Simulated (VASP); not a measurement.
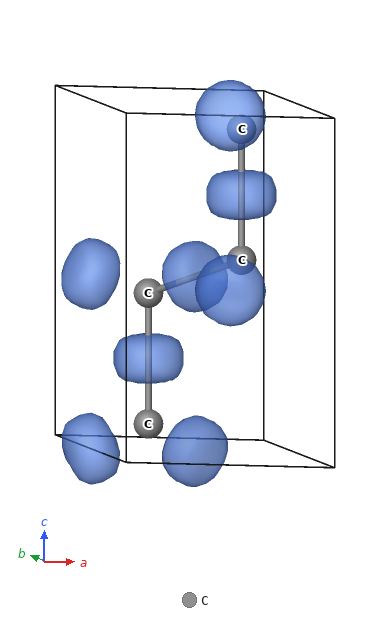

*C. Isosurface of the ELF at 0.8 (blue), seen slightly off an axis. Core shells and regions of very low density are left out. Sticks mark near contacts.*

Space group P6₃/mmc.

Method: Kohn-Sham DFT of a periodic cell, PBEsol, VASP PAW PBE potentials, recommended (VASP).

Core electrons are frozen (PAW), and the valence fields are smoothed inside the atomic spheres.

Describe the localisation domains.

Answer. The surface consists of eight regions between bonded C–C atoms (shared pairs), counted in one cell of 4 atoms. Any copies at cell faces, edges or corners count once. Profiles from the grid: C–C (1.53 Å): the ELF peaks at about 0.95 between the atoms (a shared electron pair).

Metal or insulator at this level of theory?

Answer. It is gapped, with a Kohn–Sham gap of 3.0 eV on the k-point mesh (the band edges may lie off the mesh, which would make the gap smaller).

Cost: the PBEsol single point behind this (4 atoms in its input) took 13 s on one MPI rank of Intel Xeon 6975P-C (Granite Rapids). The command was `mpirun -np 1 vasp_std > vasp.out`. The host was shared with other jobs.
